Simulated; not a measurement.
## Run report: C$_{2}$H$_{5}$BS, single-point calculation

C$_{2}$H$_{5}$BS, computed with RHF-CCSD(T), frozen core/def2-TZVPP.

The geometry is a minimum found at another level. The geometry comes from this level: PBE0-D4/def2-TZVP.

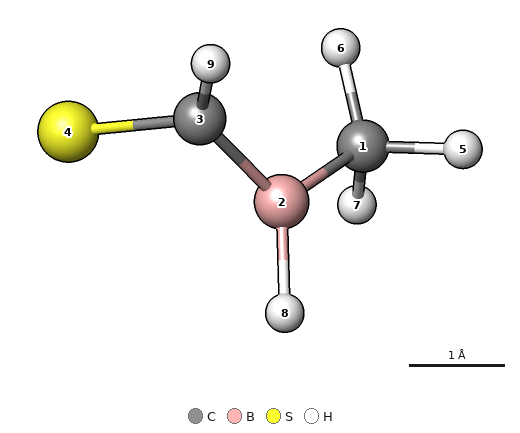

Figure 1. The structure as given in the input (ball-and-stick view, seen at a tilt; atoms are numbered from 1 in the order of the input). Bond lengths as drawn: B–C 1.53 to 1.57 Å, B–H 1.20 Å, C–H 1.09 to 1.10 Å and C–S 1.62 Å.

## Key numbers

- outcome: converged
- total energy: −13648.0920 eV
- mean-field energy: −13629.4758 eV
- CCSD correlation: −17.7453 eV
- (T) correction: −0.8709 eV
- T1 diagnostic: 0.019
- SCF solution under orbital rotations: stable within restricted orbitals
- hardware: 2 threads of Arm Neoverse V1, 23 GiB of memory available, shared host
- wall time: 80 s (CPU time 2.6 min)
- peak memory: 2.6 GiB

## Input
```yaml
crystal:
  periodic: [false, false, false]
  atoms:
    - {symbol: C, position_ang: [0.158128, 1.194955, -0.184046]}
    - {symbol: B, position_ang: [-0.210515, -0.304855, -0.448838]}
    - {symbol: C, position_ang: [0.181470, -1.438599, 0.504908]}
    - {symbol: S, position_ang: [-1.184723, -1.450143, 1.376337]}
    - {symbol: H, position_ang: [0.967293, 1.459167, -0.879211]}
    - {symbol: H, position_ang: [0.509655, 1.401341, 0.828192]}
    - {symbol: H, position_ang: [-0.671551, 1.865781, -0.418939]}
    - {symbol: H, position_ang: [-0.777235, -0.626817, -1.456613]}
    - {symbol: H, position_ang: [1.027488, -2.100841, 0.678208]}
basis:
  gaussian: {orbitals: def2-TZVPP}
correlation: {method: ccsd_t}
```

Launched with:
```bash
dft run in.yaml --threads 2 --pin off --events-out ev --progress --plain --max-ram 4352MiB
```

## The program's output
```
Functional definition: HF
  name "HF"
  cite "Fock, Z. Phys. 61, 126 (1930) doi:10.1007/BF01340294"
  parent pbe
  exchange = exact_x
  correlation = 0
1189 factors; integrals over basis functions are off by at most 9.6e-4 eV
mean field evaluation 1: about -13626.6329 eV, gradient 2.9e1 eV
mean field evaluation 2: about -13626.8296 eV, gradient 2.9e1 eV
mean field evaluation 4: about -13629.4091 eV, gradient 3.9e0 eV
mean field evaluation 8: about -13629.4746 eV, gradient 3.4e-1 eV
mean field evaluation 16: about -13626.6344 eV, gradient 2.9e1 eV
mean field evaluation 32: about -13604.4663 eV, gradient 5.7e1 eV
mean field -13629.47582742 eV, -500.8739982672 hartree, gradient 2.5e-6 eV, S^2 0.000000; 1 other end points of the search recorded, 0 dependent functions left out; unrestricted orbitals would lower it
8 core orbitals not correlated: weight in the atoms' cores, before any rotation towards them, 1.000 or more for the frozen orbitals, at most 0.000 for the correlated occupied ones
reference -13629.47582742 eV, -500.8739982672 hartree; 11, 11 occupied and 186, 186 virtual orbitals, 1189 factors
second order -16.57916629 eV of doubles, -0.00000000 eV of singles
cycle   1  -17.14285275 eV  change   -5.6e-1 eV  update   1.1e-1
cycle   2  -17.61849195 eV  change   -4.8e-1 eV  update   3.6e-2
cycle   3  -17.75747612 eV  change   -1.4e-1 eV  update   2.3e-2
cycle   4  -17.74786464 eV  change    9.6e-3 eV  update   7.5e-3
cycle   5  -17.74512084 eV  change    2.7e-3 eV  update   3.5e-3
cycle   6  -17.74530778 eV  change   -1.9e-4 eV  update   9.6e-4
cycle   7  -17.74516352 eV  change    1.4e-4 eV  update   3.6e-4
cycle   8  -17.74521791 eV  change   -5.4e-5 eV  update   1.4e-4
cycle   9  -17.74526823 eV  change   -5.0e-5 eV  update   6.8e-5
cycle  10  -17.74522964 eV  change    3.9e-5 eV  update   4.0e-5
cycle  11  -17.74525149 eV  change   -2.2e-5 eV  update   2.4e-5
cycle  12  -17.74525541 eV  change   -3.9e-6 eV  update   1.3e-5
```

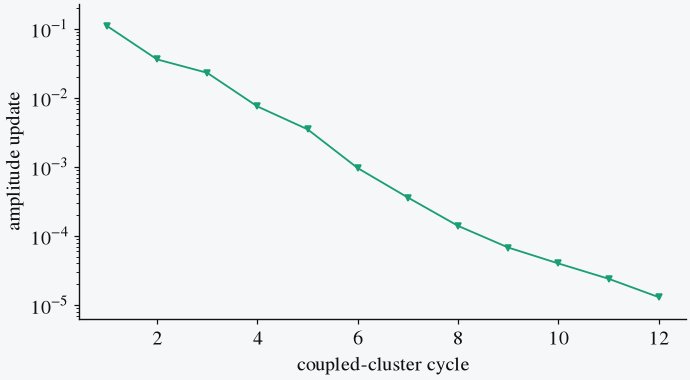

Figure 2. Convergence of the coupled-cluster equations: amplitude update against the coupled-cluster cycle. The residual falls at every step.

```
perturbative correction -0.87087287 eV, -0.0320039877 hartree
Total energy: -13648.09195571 eV, -501.5581283633 hartree
```
